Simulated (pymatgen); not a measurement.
# Simulated X-ray powder pattern of Be

Beryllium, hexagonal, space group P6₃/mmc (No. 194), with a = 2.285 Å and c = 3.584 Å. This is a computed pattern, not a measured one: kinematic X-ray intensities for X-rays of 0.7293 Å from 1° to 70°, with a B factor of 1.5 Å² and neutral spherical atoms. Lines under 0.5 % of the strongest are left out.

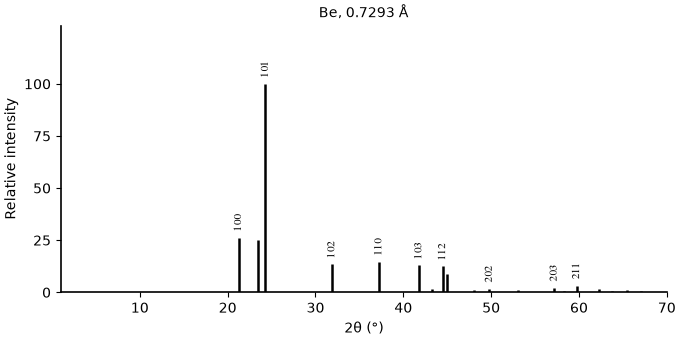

(101) dominates at 2θ = 24.30° (d = 1.732 Å). The next strongest, (100) at 21.23°, reaches 26 % of it. (101) gathers 12 equivalent planes, which helps it to its height in a powder. Three lines reach a fifth of the strongest: (100), (002) and (101). Beyond 42° no line exceeds 13 %; atomic scattering factors for X-rays fall with angle.

The nine strongest lines:

```
2θ (°)  d (Å)  hkl  planes  relative intensity
 21.23  1.979  100       6                  26
 23.48  1.792  002       2                  25
 24.30  1.732  101      12                 100
 31.86  1.328  102      12                  13
 37.22  1.143  110       6                  15
 41.77  1.023  103      12                  13
 44.48  0.964  112      12                  12
 44.95  0.954  201      12                   9
 59.73  0.732  211      24                   3
```

Measured cost: 2.4 s on 1 thread of Arm Neoverse N1, shared host (pymatgen, X-ray powder pattern, Be).
